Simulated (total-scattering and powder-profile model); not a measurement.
# Eu₂Ti₂O₇ on a powder diffractometer, simulated

Eu₂Ti₂O₇ in the cubic space group Fd3̄m, a = 10.206 Å. The scan is simulated, not measured: kinematic lines for X-rays of 0.4138 Å, an instrument's peak width, crystallites of 60 nm, a background and counting noise; each point is the mean of eight steps.

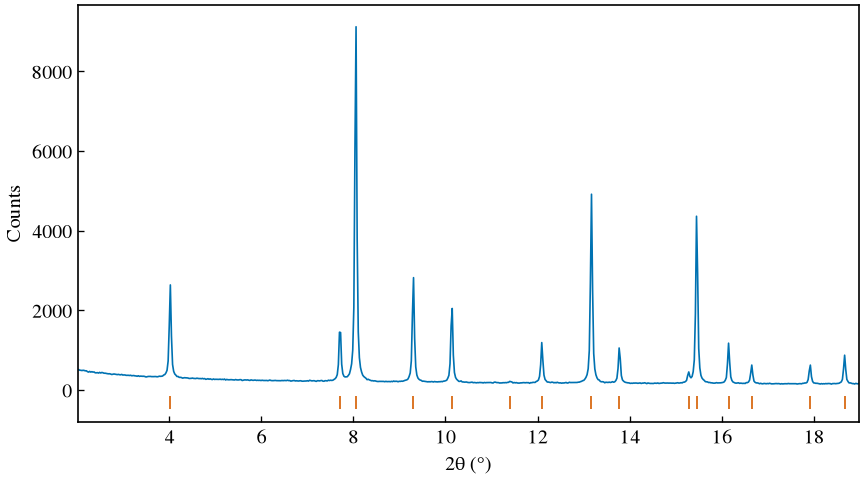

The ticks mark the lines that reach 0.4 % of the strongest; all 13 that reach 3 % of the strongest form maxima of their own. The highest peak, at 8.05°, is (222) with d = 2.946 Å.
